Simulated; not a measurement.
# Neighbours in Li₂O₂, shell by shell

Li₂O₂, hexagonal, space group P6₃/mmc (No. 194), with a = 3.108 Å and c = 7.536 Å. This is the relaxed structure, by PBE with D3(BJ) dispersion.

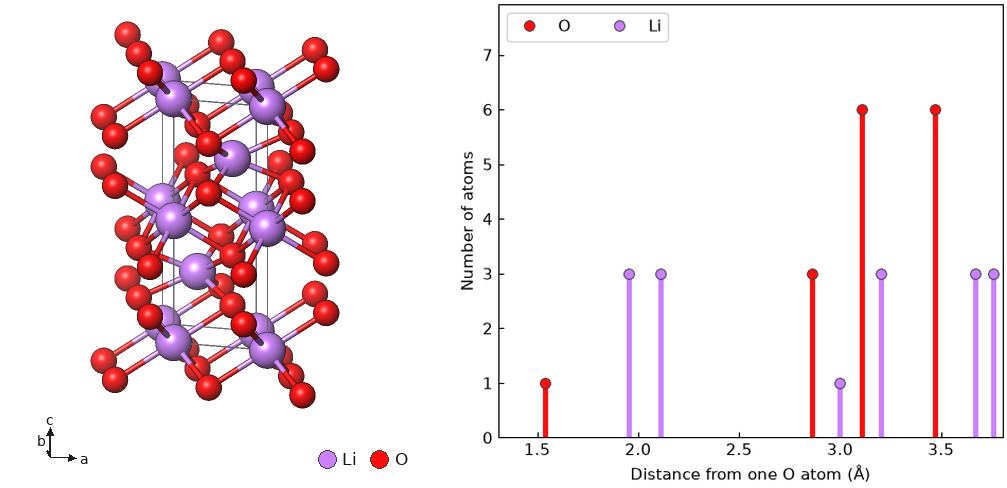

Counting outward from one O, the atoms come in shells: 1 O at 1.54 Å, 3 Li at 1.95 Å, 3 Li at 2.11 Å and 3 O at 2.86 Å. A pair distribution function has its peaks at these distances, each broadened by the atoms' motion. The nearest atoms are O themselves.

| distance (Å) | element | atoms |
| --- | --- | --- |
| 1.538 | O | 1 |
| 1.952 | Li | 3 |
| 2.113 | Li | 3 |
| 2.862 | O | 3 |
| 2.999 | Li | 1 |
| 3.108 | O | 6 |
| 3.203 | Li | 3 |
| 3.467 | O | 6 |
| 3.670 | Li | 3 |
| 3.758 | Li | 3 |

Run time: 9.1 s on 4 threads of Intel Xeon Platinum 8375C at 2.90GHz (Ice Lake), shared host (cell relaxation, PBE+D3(BJ), LiO, 8 atoms, k-mesh 9×9×4, cutoff 420 eV).
